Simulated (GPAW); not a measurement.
# The Si K absorption edge of OsSi

OsSi, cubic, space group Pm3̄m (No. 221); a = 2.938 Å. Nearest to the absorbing atom are eight Os at 2.54 Å and six Si at 2.94 Å. The Si K edge was computed with LDA in GPAW, from dipole transitions into the empty bands. One of the 18 atoms of the repeated cell carries a core hole, and the excited electron sits in the lowest empty state. Each line is drawn as a Gaussian of 0.9 eV full width that widens to 3.5 eV at 25 eV.

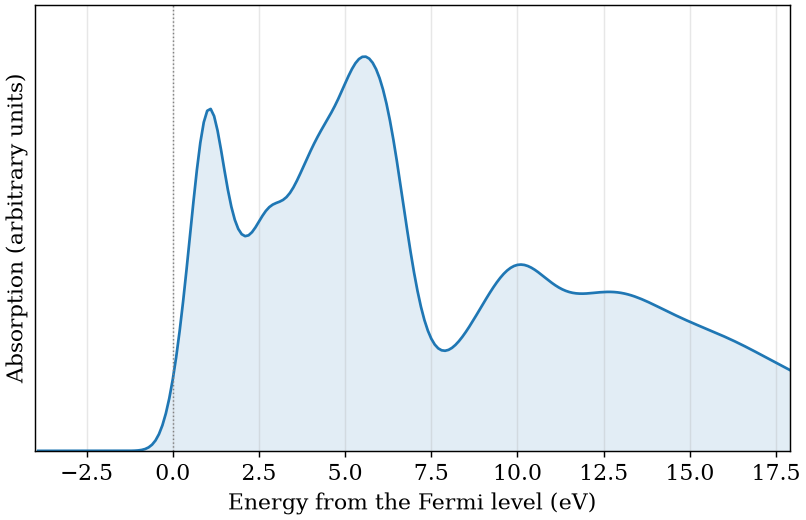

Since the electron starts in a 1s level, only empty states of p character at the Si atom show. The curve peaks 5.6 eV above the Fermi level; further maxima stand at 1.1 eV and 10.1 eV (87 % and 47 % of its height). It climbs through half its greatest height at 0.4 eV. With holes 6.6 Å apart the shape may not be converged with the size of the cell. At the upper end the intensity may be too low, as the partial waves used there are incomplete. Whether OsSi takes this structure at room conditions isn't tested here.

Measured cost of the runs behind these results (GPAW, LDA, SiOs, cutoff 430 eV), all on 4 MPI ranks of Arm Neoverse N1, shared host:

| run | atoms | k-mesh | spectrum's k-mesh | empty bands | core hole | wall time |
| --- | --- | --- | --- | --- | --- | --- |
| SCF | 2 | 8×8×8 | – | – | – | 6 s |
| core-level spectrum | 18 | 4×4×4 | 6×6×6 | 183 | XCH | 38 min |
